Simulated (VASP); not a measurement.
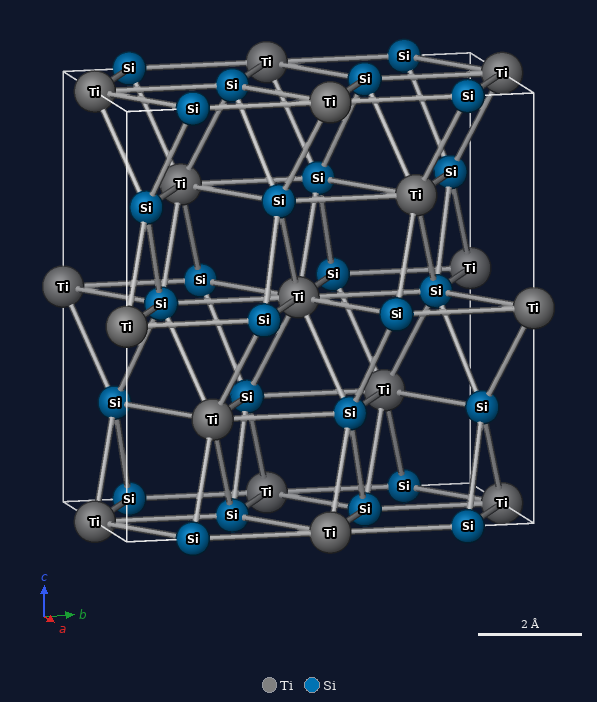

The input geometry (ball-and-stick view of the cell 4 times as large as that of the calculation, set on its symmetry axes, seen slightly off an axis).

TiSi$_{2}$: ELF calculation (part 1 of 2)

System: TiSi$_{2}$ (6 atoms in the cell).
Method: Kohn-Sham DFT of a periodic cell, PBE, VASP PAW PBE potentials, recommended, no spin polarisation (VASP 6.6.1).

The structure derives from a Materials Project entry.

## INCAR
```
SYSTEM = TiSi2
PREC = Accurate
ENCUT = 520
EDIFF = 1E-6
ISMEAR = 0
SIGMA = 0.02
LREAL = .False.
LASPH = .True.
NELM = 80
ALGO = Normal
ISIF = 2
LWAVE = .False.
LCHARG = .True.
GGA = PE
LELF = .True.
```

## KPOINTS
```
Automatic mesh
0
Gamma
  7 7 7
  0 0 0
```

## POSCAR
```
TiSi2
1.0
    0.0000000000      4.1175163063      4.2628978354
    2.3895119538      0.0000000000      4.2628978354
    2.3895119538      4.1175163063      0.0000000000
Ti Si
2 4
Direct
    0.7500000000      0.7500000000      0.7500000000
    0.5000000000      0.5000000000      0.5000000000
    0.4125656100      0.0874343900      0.4125656100
    0.0874343900      0.4125656100      0.0874343900
    0.1625656100      0.8374343900      0.1625656100
    0.8374343900      0.1625656100      0.8374343900
```

Run on 1 thread of Intel Xeon @ 2.50GHz (Skylake/Cascade Lake), 192 GiB of memory available, shared host.

Launch command:
```bash
cat potpaw_PBE.64/Ti_sv/POTCAR potpaw_PBE.64/Si/POTCAR > POTCAR
mpirun -np 1 vasp_std > vasp.out
```

## OSZICAR
```
N       E                     dE             d eps       ncg     rms          rms(c)
DAV:   1     0.387932250817E+03    0.38793E+03   -0.19455E+04  3072   0.178E+03
DAV:   2     0.690965232833E+01   -0.38102E+03   -0.37792E+03  3072   0.496E+02
DAV:   3    -0.409284964367E+02   -0.47838E+02   -0.47266E+02  5576   0.139E+02
DAV:   4    -0.440985900908E+02   -0.31701E+01   -0.31621E+01  4200   0.344E+01
DAV:   5    -0.443188668231E+02   -0.22028E+00   -0.22027E+00  4896   0.791E+00    0.186E+01
DAV:   6    -0.413906849117E+02    0.29282E+01   -0.44681E+01  4448   0.492E+01    0.702E+00
DAV:   7    -0.407547834330E+02    0.63590E+00   -0.90966E+00  4240   0.218E+01    0.502E+00
DAV:   8    -0.406940886122E+02    0.60695E-01   -0.89737E-01  4464   0.786E+00    0.116E+00
DAV:   9    -0.406815598276E+02    0.12529E-01   -0.18904E-01  4384   0.365E+00    0.491E-01
DAV:  10    -0.406822136106E+02   -0.65378E-03   -0.52042E-03  4048   0.632E-01    0.190E-01
DAV:  11    -0.406821719091E+02    0.41702E-04   -0.39111E-03  4984   0.473E-01    0.124E-01
DAV:  12    -0.406821315273E+02    0.40382E-04   -0.88502E-04  4544   0.232E-01    0.154E-02
DAV:  13    -0.406821281991E+02    0.33283E-05   -0.37210E-05  4464   0.566E-02    0.145E-02
DAV:  14    -0.406821270785E+02    0.11205E-05   -0.36555E-06  3960   0.172E-02    0.220E-03
DAV:  15    -0.406821270926E+02   -0.14086E-07   -0.94319E-07  2936   0.727E-03
   1 F= -.40682127E+02 E0= -.40681712E+02  d E =-.830460E-03
```

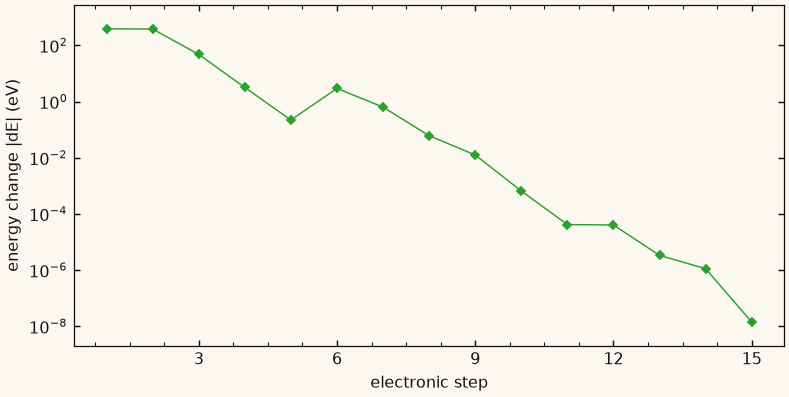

Convergence of the self-consistent field: energy change |dE| against the electronic step. It takes 15 electronic steps. The density is held fixed in the first few steps, and dE rises again when its update begins.

## Parts of OUTCAR
```
SYSTEM = TiSi2
   PREC = Accurate
   ENCUT = 520
   EDIFF = 1E-6
   ISMEAR = 0
   LREAL = .False.
   LASPH = .True.
   NELM = 80
   ISIF = 2
   GGA = PE

 ion  position               nearest neighbor table
   1  0.750  0.750  0.750-   6 2.55   5 2.55   6 2.55   5 2.55   3 2.74   3 2.74   4 2.74   4 2.74
                             3 2.78   4 2.78
   2  0.500  0.500  0.500-   4 2.55   3 2.55   4 2.55   3 2.55   5 2.74   5 2.74   6 2.74   6 2.74
                             5 2.78   6 2.78
   3  0.413  0.087  0.413-   6 2.52   6 2.52   2 2.55   2 2.55   4 2.68   1 2.74   1 2.74   1 2.78
                             4 2.79   4 2.79
   4  0.087  0.413  0.087-   5 2.52   5 2.52   2 2.55   2 2.55   3 2.68   1 2.74   1 2.74   1 2.78
                             3 2.79   3 2.79
   5  0.163  0.837  0.163-   4 2.52   4 2.52   1 2.55   1 2.55   6 2.68   2 2.74   2 2.74   2 2.78
                             6 2.79   6 2.79
   6  0.837  0.163  0.837-   3 2.52   3 2.52   1 2.55   1 2.55   5 2.68   2 2.74   2 2.74   2 2.78
                             5 2.79   5 2.79

  LATTYP: Found a face centered orthorhombic cell.
 ALAT       =     4.7790239076
 B/A-ratio  =     1.7231620456
 C/A-ratio  =     1.7840035613

  Lattice vectors:

 A1 = (   0.0000000000,   4.1175163063,   4.2628978354)
 A2 = (   2.3895119538,   0.0000000000,   4.2628978354)
 A3 = (   2.3895119538,   4.1175163063,   0.0000000000)

Analysis of symmetry for initial positions (statically):
=====================================================================
 Subroutine PRICEL returns:
 Original cell was already a primitive cell.

 Routine SETGRP: Setting up the symmetry group for a
 face centered orthorhombic supercell.

 Subroutine GETGRP returns: Found  8 space group operations
 (whereof  4 operations were pure point group operations)
 out of a pool of  8 trial point group operations.

The static configuration has the point symmetry D_2 .
 The point group associated with its full space group is D_2h.

Analysis of symmetry for dynamics (positions and initial velocities):
=====================================================================
 Subroutine PRICEL returns:
 Original cell was already a primitive cell.

 Routine SETGRP: Setting up the symmetry group for a
 face centered orthorhombic supercell.

 Subroutine GETGRP returns: Found  8 space group operations
 (whereof  4 operations were pure point group operations)
 out of a pool of  8 trial point group operations.

The dynamic configuration has the point symmetry D_2 .
 The point group associated with its full space group is D_2h.

 Subroutine INISYM returns: Found  8 space group operations
 (whereof  4 operations are pure point group operations),
 and found     1 'primitive' translations

----------------------------------------------------------------------------------------

                                     Primitive cell

  volume of cell :      83.8841

  direct lattice vectors                    reciprocal lattice vectors
     0.000000000  4.117516306  4.262897835    -0.209247750  0.121432427  0.117291106
     2.389511954  0.000000000  4.262897835     0.209247750 -0.121432427  0.117291106
     2.389511954  4.117516306  0.000000000     0.209247750  0.121432427 -0.117291106

  length of vectors
     5.926739280  4.886928006  4.760641544     0.268863643  0.268863643  0.268863643

  position of ions in fractional coordinates (direct lattice)
     0.750000000  0.750000000  0.750000000
     0.500000000  0.500000000  0.500000000
     0.412565610  0.087434390  0.412565610
     0.087434390  0.412565610  0.087434390
     0.162565610  0.837434390  0.162565610
     0.837434390  0.162565610  0.837434390

  ion indices of the primitive-cell ions
   primitive index   ion index
                 1           1
                 2           2
                 3           3
                 4           4
                 5           5
                 6           6

----------------------------------------------------------------------------------------

 KPOINTS: Automatic mesh

Automatic generation of k-mesh.
 Grid dimensions read from file:
 generate k-points for:    7    7    7

 Generating k-lattice:

  Cartesian coordinates                     Fractional coordinates (reciprocal lattice)
    -0.029892536  0.017347490  0.016755872     0.142857143  0.000000000  0.000000000
     0.029892536 -0.017347490  0.016755872     0.000000000  0.142857143 -0.000000000
     0.029892536  0.017347490 -0.016755872     0.000000000 -0.000000000  0.142857143

  Length of vectors
     0.038409092  0.038409092  0.038409092

  Shift w.r.t. Gamma in fractional coordinates (k-lattice)
     0.000000000  0.000000000  0.000000000

 Subroutine IBZKPT returns following result:
 ===========================================

 Found     64 irreducible k-points:

 Following reciprocal coordinates:
            Coordinates               Weight
  0.000000  0.000000  0.000000      1.000000
  0.142857  0.000000  0.000000      8.000000
  0.285714  0.000000  0.000000      8.000000
  0.428571  0.000000  0.000000      8.000000
  0.142857  0.142857  0.000000      2.000000
  0.285714  0.142857  0.000000      8.000000
  0.428571  0.142857  0.000000      8.000000
 -0.428571  0.142857 -0.000000      8.000000
 -0.285714  0.142857 -0.000000      8.000000
 -0.142857  0.142857  0.000000      4.000000
  0.285714  0.285714  0.000000      2.000000
  0.428571  0.285714 -0.000000      8.000000
 -0.428571  0.285714 -0.000000      8.000000
 -0.285714  0.285714 -0.000000      4.000000
  0.428571  0.428571  0.000000      2.000000
 -0.428571  0.428571 -0.000000      4.000000
  0.142857  0.000000  0.142857      2.000000
  0.285714  0.000000  0.142857      8.000000
  0.428571  0.000000  0.142857      8.000000
 -0.428571  0.000000  0.142857      8.000000
 -0.285714 -0.000000  0.142857      8.000000
 -0.142857  0.000000  0.142857      4.000000
  0.000000  0.142857  0.142857      2.000000
  0.285714  0.142857  0.142857      4.000000
 [... further k-points ...]
```

Cost: the VASP run behind this (6 atoms in its input) took 4.1 min on one MPI rank of Intel Xeon Platinum 8175M (Skylake/Cascade Lake). The machine was shared with other jobs.
